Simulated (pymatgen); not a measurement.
# ZnO₂ seen with X-rays and with neutrons

ZnO₂, cubic, space group Pa3̄ (No. 205), a = 4.957 Å (computed by DFT). Both patterns were computed from this one structure by kinematic theory, for X-rays of 1.39222 Å and neutrons of 1.594 Å (nuclear scattering alone). The axis d doesn’t depend on the wavelength, so lines of the same planes stand at the same place.

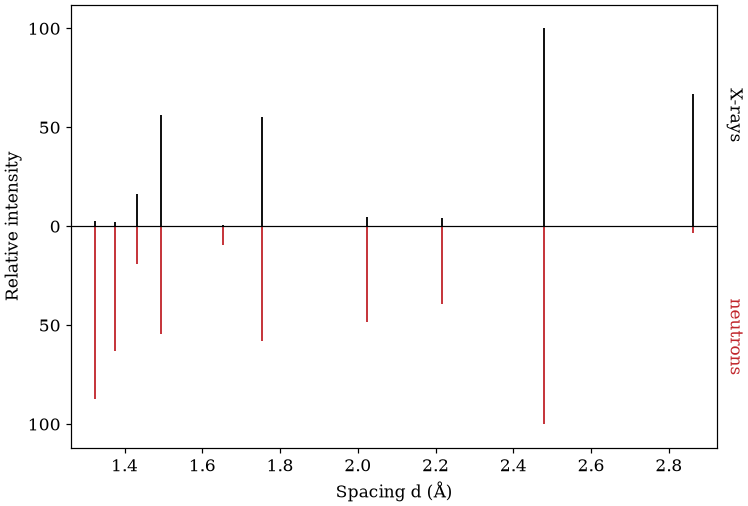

(200), at d = 2.479 Å, is the strongest line with both in the range shown. (321) goes from 2 % with X-rays to 87 % with neutrons. (111) goes from 67 % with X-rays to 3 % with neutrons. X-rays scatter from electrons, so Zn with 30 of them outweighs O with 8, and the atoms' scattering falls off towards small d. Neutrons scatter from nuclei, without such a fall-off, and with scattering lengths that have nothing to do with the number of electrons: 5.7 fm for Zn and 5.8 fm for O. Both patterns are scaled to their strongest line in the range shown; lines under about 0.5 % are missing. The run says nothing on whether this crystal structure is the stable one.

What the underlying runs cost (pymatgen, ZnO2), all on 1 thread of Arm Neoverse V2, shared host:

| run | wall time |
| --- | --- |
| X-ray powder pattern | 1.2 s |
| neutron powder pattern | 1.2 s |
